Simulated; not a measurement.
## Run report: BaTiO₃, geometry relaxation (part 1 of 3)

BaTiO₃ (P1, 30 atoms in the cell), computed with DFT PBEsol, scalar-relativistic, plane waves, PAW, no spin polarisation.

The structure derives from a Materials Project entry. It belongs to a series of runs on one base structure; here: the perfect supercell shaken and relaxed. Figures and captions count atoms from 1; the log counts them from 0 in places.

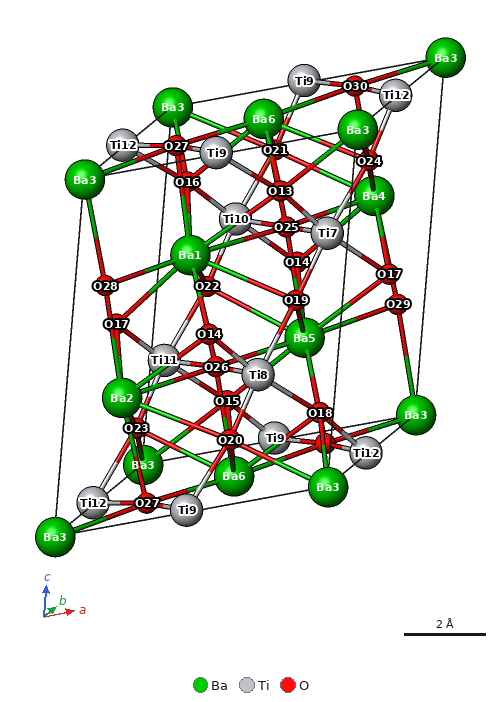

The structure as given in the input (ball-and-stick view of the cell of the calculation, seen slightly off an axis; atoms are numbered from 1 in the order of the input).

### Results in brief

| quantity | value |
| --- | --- |
| outcome | converged |
| space group (tolerance 0.01 Å) | P1 (1) → Cm (8) |
| electrons treated | 240 |
| free energy | −60164.9013 eV |
| Fermi energy | 11.456 eV |
| gap on the k-point mesh | 2.36 eV |
| final volume | 380.57 Å³ |
| largest force (length of the vector) at the end | 0.018 eV/Å |
| final cell | a = 6.916 Å, b = 6.916 Å, c = 8.948 Å, α = 74.90°, β = 74.90°, γ = 69.66° |
| hardware | 8 threads of Arm Neoverse V2, 24 GiB of memory available, shared host |
| wall time | 77 s (CPU time 9.6 min) |
| peak memory | 1.4 GiB |

### Input
```yaml
crystal:
  lattice:
    - [3.9499158408, 0.0, -5.6773134618]
    - [-3.9499158408, 0.0, -5.6773134618]
    - [0.0, 8.4853537587, -2.8386567309]
  atoms:
    - { symbol: Ba, position: [0.3220052305, 0.3210144322, 0.677493975] }
    - { symbol: Ba, position: [0.1566048249, 0.1745426543, 0.3308055205] }
    - { symbol: Ba, position: [1.0015260033, 1.0080636246, -0.003280729] }
    - { symbol: Ba, position: [0.8331759355, 0.8296057612, 0.6694907994] }
    - { symbol: Ba, position: [0.6703170918, 0.6557193377, 0.330546376] }
    - { symbol: Ba, position: [0.4987414858, 0.4987257533, 0.9982404135] }
    - { symbol: Ti, position: [0.8225432805, 0.327261284, 0.66779498] }
    - { symbol: Ti, position: [0.6634888856, 0.1477722684, 0.3305584699] }
    - { symbol: Ti, position: [0.4874002565, 0.9900608962, 0.0079781055] }
    - { symbol: Ti, position: [0.3245602457, 0.8267247245, 0.6763034693] }
    - { symbol: Ti, position: [0.1547093614, 0.6585176247, 0.3383562506] }
    - { symbol: Ti, position: [0.9857931949, 0.4868935201, -0.0014919492] }
    - { symbol: O, position: [0.6800098235, 0.1808126805, 0.8353578424] }
    - { symbol: O, position: [0.5102201846, 0.0129340396, 0.4920308056] }
    - { symbol: O, position: [0.3448709261, 0.8432699376, 0.1618438104] }
    - { symbol: O, position: [0.1805092835, 0.671424866, 0.8315760463] }
    - { symbol: O, position: [0.0098826828, 0.5096999458, 0.4902427569] }
    - { symbol: O, position: [0.8472462725, 0.3355311957, 0.1611951497] }
    - { symbol: O, position: [0.7448649225, 0.2671776742, 0.5029666307] }
    - { symbol: O, position: [0.5977315144, 0.0847190371, 0.1706787618] }
    - { symbol: O, position: [0.4199553283, 0.9226723448, 0.8367405439] }
    - { symbol: O, position: [0.2636293405, 0.7468539813, 0.5122474548] }
    - { symbol: O, position: [0.0923720802, 0.5889976416, 0.1714168878] }
    - { symbol: O, position: [0.9215403729, 0.4359606051, 0.8353371782] }
    - { symbol: O, position: [0.5896991232, 0.586094148, 0.6656732962] }
    - { symbol: O, position: [0.4221169578, 0.4164632476, 0.3324098106] }
    - { symbol: O, position: [0.2529620057, 0.2641696242, 1.0049054007] }
    - { symbol: O, position: [0.0854787298, 0.0891989565, 0.6720142951] }
    - { symbol: O, position: [0.9251193088, 0.9213102762, 0.3347073085] }
    - { symbol: O, position: [0.7485639884, 0.7583726477, 1.0027823992] }
basis:
  ecutwfc: 420
  xc_grid: 2
kpoints:
  mp_grid: { grid: [2, 2, 2], shift: [0.5, 0.5, 0.5] }
hamiltonian:
  xc: pbesol
scf:
  occupations: { method: gaussian, width: 0.02 }
output:
  forces: true
  stress: false
  eigenvalues: true
relax:
  adjacent_minimum: "off"
  f_tol: 0.03
  max_steps: 25
```

Command:
```bash
dft run input.yaml --threads 8 --pin off --max-ram 16384MiB --backend cpu --events-out ev --progress --plain --runs-dir out
```

### Log
```
Engine: dft, aarch64-unknown-linux-gnu
Pseudopotentials: kind: paw
Pseudopotential: Ba, paw, valence charge 10, recommended cutoff 420 eV (normal), Ba.paw
Pseudopotential: Ti, paw, valence charge 12, recommended cutoff 420 eV (normal), Ti.paw
Pseudopotential: O, paw, valence charge 6, recommended cutoff 420 eV (normal), O.paw
Functional definition: PBEsol
  exchange = pbesol_x
  correlation = pbesol_c
Crystal: 30 atoms, lattice volume = 380.567 Å³
Basis set: ecut = 420 eV, 7453 PW (Γ), exchange–correlation on 96×96×120 points (8 copies of the dense FFT grid, shifted against one another)
Bands: 150, of which v1, the nominal top of the filled ones, is band 120 counted from 1 (119 counted from 0)
Symmetry: 1 space group operations
Space group: P1 (ITA 1), of the structure as read, at distance tolerance 7.2e-5 Å
k-points: 4 of 8 (time reversal used)
Non-local potential: Ba, projectors of the file, l = 0: 3, l = 1: 2, l = 2: 2, l = 3: 2
Non-local potential: Ti, projectors of the file, l = 0: 3, l = 1: 2, l = 2: 3, l = 3: 1
Non-local potential: O, projectors of the file, l = 0: 2, l = 1: 2, l = 2: 1
PAW form: soft (Blöchl's): semilocal exchange-correlation on the pseudo side does not see the compensation charge
PAW frozen core: Ba, regenerated for the run's functional, and the local potential with it (the file was generated under x = pbe(κ = 0.804, μ = 0.2195149727645171), c = pbe(β = 0.06672455060314922))
PAW frozen core: Ti, regenerated for the run's functional, and the local potential with it (the file was generated under x = pbe(κ = 0.804, μ = 0.2195149727645171), c = pbe(β = 0.06672455060314922))
PAW frozen core: O, regenerated for the run's functional, and the local potential with it (the file was generated under x = pbe(κ = 0.804, μ = 0.2195149727645171), c = pbe(β = 0.06672455060314922))
PAW one-centre angular grid: Ba, 194 points (default); XC on 64 Gauss nodes
PAW one-centre angular grid: Ti, 590 points (default); XC on 64 Gauss nodes
PAW one-centre angular grid: O, 110 points (default); XC on 64 Gauss nodes
Initial density: superposition of atomic densities (neutral atoms: chi_scale 0, normalization atom), corrected by the library's trained network
Initial wavefunctions: pseudopotential atomic-orbital guess
Functional: x = pbesol(κ = 0.804, μ = 0.12345679012345678), c = pbesol(β = 0.046)
SCF iter   1: F=—  HF=-60164.440505 eV  |F-HF|=—  |Δ(HF+E_count)|=         —  Δρ=1.68e-2  dr2=9.15e-1  ethr=1.77e-3  ⟨swp⟩=6.0  Hψ=2499  notcnv=0  defer=11
preconditioner: auto → Resta (q_TF=auto, 2.527 Å⁻¹)  ε∞=5.7  [insulator: Δε(μ)=2.120 eV  Ē_g=12.126 eV  σ=0.020 eV  W_gap=1.00  n_scr=102 (ndim 8)  ℏωp=26.4 eV  f_vac=0.000  D(μ)=0.00/eV (n_scr^D=0)  ε∞_Penn≈5.7]
SCF iter   2: F=—  HF=-60164.244806 eV  |F-HF|=—  |Δ(HF+E_count)|=   1.96e-1  Δρ=4.02e-3  dr2=7.16e-2  ethr=3.81e-4  ⟨swp⟩=2.0  Hψ=920  notcnv=0  defer=101
SCF iter   3: F=—  HF=-60164.236030 eV  |F-HF|=—  |Δ(HF+E_count)|=   8.78e-3  Δρ=1.29e-3  dr2=6.92e-3  ethr=2.99e-5  ⟨swp⟩=2.0  Hψ=734  notcnv=0  defer=101
SCF iter   4: F=—  HF=-60164.235117 eV  |F-HF|=—  |Δ(HF+E_count)|=   9.14e-4  Δρ=1.16e-4  dr2=4.93e-5  ethr=2.88e-6  ⟨swp⟩=2.0  Hψ=998  notcnv=0  defer=101
iter 5 did not close the SCF: its close was put off for the readings that it lacked (scf_convergence_deferred on its scf_iter line)
SCF iter   5: F=-60164.235130 eV  HF=-60164.235132 eV  |F-HF|=1.77e-6  |Δ(HF+E_count)|=   1.55e-5  Δρ=3.87e-5  dr2=4.45e-6  ethr=2.05e-8  ⟨swp⟩=2.0  Hψ=979  notcnv=0  defer=101
SCF iter   6: F=-60164.235132 eV  HF=-60164.235132 eV  |F-HF|=7.98e-8  |Δ(HF+E_count)|=   2.91e-7  Δρ=1.11e-5  dr2=4.65e-7  ethr=1.85e-9  ⟨swp⟩=10.0  Hψ=3012  notcnv=0
SCF 1 converged in 6 iterations: F = -60164.235132 eV  dr2 = 4.65e-7
  greatest PAW one-centre occupation: 0.999 electrons in one spin orbital (limit 2), on the Ti atom at site 7 (counted from 0), in its partial waves of l = 0
relax step   1: F+E_penalty+E_count = -60164.23513237 eV  Δ(F+E_penalty+E_count) = +0.000e0 eV  max|allowed force component| = 2.128e0 eV/Å  Δτ_max = 0.0000 Å  (6 SCF iters, dr2 threshold 2.25e-5 eV, accepted)
Initial density: handed on by an earlier stage of this run
Initial wavefunctions: those handed on with the density
iter 1 solved again at ethr=4.73e-4 eV; its pass at ethr=3.10e-3 eV (dr2=1.13e0 eV) is discarded
SCF iter   1: F=—  HF=-60164.978940 eV  |F-HF|=—  |Δ(HF+E_count)|=         —  Δρ=1.17e-2  dr2=1.14e0  ethr=4.73e-4  ⟨swp⟩=1.0  Hψ=2103  notcnv=0  defer=65
preconditioner: auto → Resta (q_TF=auto, 2.527 Å⁻¹)  ε∞=5.7  [insulator: Δε(μ)=2.258 eV  Ē_g=12.179 eV  σ=0.020 eV  W_gap=1.00  n_scr=102 (ndim 8)  ℏωp=26.4 eV  f_vac=0.000  D(μ)=0.00/eV (n_scr^D=0)  ε∞_Penn≈5.7]
SCF iter   2: F=—  HF=-60164.775785 eV  |F-HF|=—  |Δ(HF+E_count)|=   2.03e-1  Δρ=4.84e-3  dr2=2.89e-1  ethr=4.73e-4  ⟨swp⟩=2.0  Hψ=647  notcnv=0  defer=65
SCF iter   3: F=—  HF=-60164.697831 eV  |F-HF|=—  |Δ(HF+E_count)|=   7.80e-2  Δρ=1.05e-3  dr2=1.37e-2  ethr=1.20e-4  ⟨swp⟩=2.0  Hψ=906  notcnv=0  defer=98
SCF iter   4: F=—  HF=-60164.694402 eV  |F-HF|=—  |Δ(HF+E_count)|=   3.43e-3  Δρ=4.10e-4  dr2=7.28e-4  ethr=5.73e-6  ⟨swp⟩=2.0  Hψ=862  notcnv=0  defer=98
iter 5 did not close the SCF: its close was put off for the readings that it lacked (scf_convergence_deferred on its scf_iter line)
SCF iter   5: F=-60164.694405 eV  HF=-60164.694411 eV  |F-HF|=5.43e-6  |Δ(HF+E_count)|=   8.19e-6  Δρ=9.33e-5  dr2=3.17e-5  ethr=3.03e-7  ⟨swp⟩=2.0  Hψ=1032  notcnv=0  defer=98
SCF iter   6: F=-60164.694418 eV  HF=-60164.694419 eV  |F-HF|=1.40e-6  |Δ(HF+E_count)|=   8.49e-6  Δρ=3.96e-5  dr2=4.17e-6  ethr=1.32e-8  ⟨swp⟩=10.2  Hψ=2594  notcnv=0
SCF 2 converged in 6 iterations: F = -60164.694418 eV  dr2 = 4.17e-6
[... from here on the iterations of each SCF are left out, up to the last one ...]
relax step   2: F+E_penalty+E_count = -60164.69441766 eV  Δ(F+E_penalty+E_count) = -4.593e-1 eV  max|allowed force component| = 1.006e0 eV/Å  Δτ_max = 0.1950 Å  (6 SCF iters, dr2 threshold 1.00e-4 eV, accepted)
preconditioner: auto → Resta (q_TF=auto, 2.527 Å⁻¹)  ε∞=5.7  [insulator: Δε(μ)=2.302 eV  Ē_g=12.103 eV  σ=0.020 eV  W_gap=1.00  n_scr=102 (ndim 8)  ℏωp=26.4 eV  f_vac=0.000  D(μ)=0.00/eV (n_scr^D=0)  ε∞_Penn≈5.7]
SCF 3 converged in 6 iterations: F = -60164.893996 eV  dr2 = 1.61e-6
relax step   3: F+E_penalty+E_count = -60164.89399626 eV  Δ(F+E_penalty+E_count) = -1.996e-1 eV  max|allowed force component| = 1.474e-1 eV/Å  Δτ_max = 0.0814 Å  (6 SCF iters, dr2 threshold 6.33e-5 eV, accepted)
preconditioner: auto → Resta (q_TF=auto, 2.527 Å⁻¹)  ε∞=5.8  [insulator: Δε(μ)=2.326 eV  Ē_g=12.048 eV  σ=0.020 eV  W_gap=1.00  n_scr=102 (ndim 8)  ℏωp=26.4 eV  f_vac=0.000  D(μ)=0.00/eV (n_scr^D=0)  ε∞_Penn≈5.8]
SCF 4 converged in 6 iterations: F = -60164.900938 eV  dr2 = 2.84e-8
relax step   4: F+E_penalty+E_count = -60164.90093786 eV  Δ(F+E_penalty+E_count) = -6.942e-3 eV  max|allowed force component| = 7.068e-3 eV/Å  Δτ_max = 0.0169 Å  (6 SCF iters, dr2 threshold 1.36e-6 eV, accepted)
preconditioner: auto → Resta (q_TF=auto, 2.527 Å⁻¹)  ε∞=5.8  [insulator: Δε(μ)=2.345 eV  Ē_g=12.065 eV  σ=0.020 eV  W_gap=1.00  n_scr=102 (ndim 8)  ℏωp=26.4 eV  f_vac=0.000  D(μ)=0.00/eV (n_scr^D=0)  ε∞_Penn≈5.8]
SCF 5 converged in 7 iterations: F = -60164.900938 eV  dr2 = 1.83e-13
relax step   5: F+E_penalty+E_count = -60164.90093787 eV  Δ(F+E_penalty+E_count) = -1.139e-8 eV  max|allowed force component| = 7.059e-3 eV/Å  Δτ_max = 0.0000 Å  (7 SCF iters, accepted)
preconditioner: auto → Resta (q_TF=auto, 2.527 Å⁻¹)  ε∞=5.8  [insulator: Δε(μ)=2.343 eV  Ē_g=12.065 eV  σ=0.020 eV  W_gap=1.00  n_scr=102 (ndim 8)  ℏωp=26.4 eV  f_vac=0.000  D(μ)=0.00/eV (n_scr^D=0)  ε∞_Penn≈5.8]
SCF 6 converged in 6 iterations: F = -60164.900960 eV  dr2 = 4.22e-11
relax step   6: F+E_penalty+E_count = -60164.90096042 eV  Δ(F+E_penalty+E_count) = -2.255e-5 eV  max|allowed force component| = 5.936e-3 eV/Å  Δτ_max = 0.0008 Å  (6 SCF iters, accepted)
preconditioner: auto → Resta (q_TF=auto, 2.527 Å⁻¹)  ε∞=5.8  [insulator: Δε(μ)=2.342 eV  Ē_g=12.064 eV  σ=0.020 eV  W_gap=1.00  n_scr=102 (ndim 8)  ℏωp=26.4 eV  f_vac=0.000  D(μ)=0.00/eV (n_scr^D=0)  ε∞_Penn≈5.8]
SCF 7 converged in 6 iterations: F = -60164.900971 eV  dr2 = 1.80e-11
relax step   7: F+E_penalty+E_count = -60164.90097062 eV  Δ(F+E_penalty+E_count) = -1.020e-5 eV  max|allowed force component| = 3.712e-3 eV/Å  Δτ_max = 0.0004 Å  (6 SCF iters, accepted)
preconditioner: auto → Resta (q_TF=auto, 2.527 Å⁻¹)  ε∞=5.8  [insulator: Δε(μ)=2.343 eV  Ē_g=12.064 eV  σ=0.020 eV  W_gap=1.00  n_scr=102 (ndim 8)  ℏωp=26.4 eV  f_vac=0.000  D(μ)=0.00/eV (n_scr^D=0)  ε∞_Penn≈5.8]
SCF 8 converged in 6 iterations: F = -60164.900974 eV  dr2 = 9.61e-12
relax step   8: F+E_penalty+E_count = -60164.90097430 eV  Δ(F+E_penalty+E_count) = -3.673e-6 eV  max|allowed force component| = 3.415e-3 eV/Å  Δτ_max = 0.0003 Å  (6 SCF iters, accepted)
SCF 9 converged in 6 iterations: F = -60164.900977 eV  dr2 = 1.38e-11
relax step   9: F+E_penalty+E_count = -60164.90097745 eV  Δ(F+E_penalty+E_count) = -3.151e-6 eV  max|allowed force component| = 3.141e-3 eV/Å  Δτ_max = 0.0003 Å  (6 SCF iters, accepted)
preconditioner: auto → Resta (q_TF=auto, 2.527 Å⁻¹)  ε∞=5.8  [insulator: Δε(μ)=2.344 eV  Ē_g=12.065 eV  σ=0.020 eV  W_gap=1.00  n_scr=102 (ndim 8)  ℏωp=26.4 eV  f_vac=0.000  D(μ)=0.00/eV (n_scr^D=0)  ε∞_Penn≈5.8]
SCF 10 converged in 6 iterations: F = -60164.900984 eV  dr2 = 2.96e-11
relax step  10: F+E_penalty+E_count = -60164.90098397 eV  Δ(F+E_penalty+E_count) = -6.517e-6 eV  max|allowed force component| = 3.251e-3 eV/Å  Δτ_max = 0.0007 Å  (6 SCF iters, accepted)
preconditioner: auto → Resta (q_TF=auto, 2.527 Å⁻¹)  ε∞=5.8  [insulator: Δε(μ)=2.346 eV  Ē_g=12.065 eV  σ=0.020 eV  W_gap=1.00  n_scr=102 (ndim 8)  ℏωp=26.4 eV  f_vac=0.000  D(μ)=0.00/eV (n_scr^D=0)  ε∞_Penn≈5.8]
SCF 11 converged in 6 iterations: F = -60164.900999 eV  dr2 = 1.34e-10
relax step  11: F+E_penalty+E_count = -60164.90099926 eV  Δ(F+E_penalty+E_count) = -1.530e-5 eV  max|allowed force component| = 5.367e-3 eV/Å  Δτ_max = 0.0019 Å  (6 SCF iters, accepted)
preconditioner: auto → Resta (q_TF=auto, 2.527 Å⁻¹)  ε∞=5.8  [insulator: Δε(μ)=2.350 eV  Ē_g=12.065 eV  σ=0.020 eV  W_gap=1.00  n_scr=102 (ndim 8)  ℏωp=26.4 eV  f_vac=0.000  D(μ)=0.00/eV (n_scr^D=0)  ε∞_Penn≈5.8]
SCF 12 converged in 6 iterations: F = -60164.901035 eV  dr2 = 6.43e-10
```
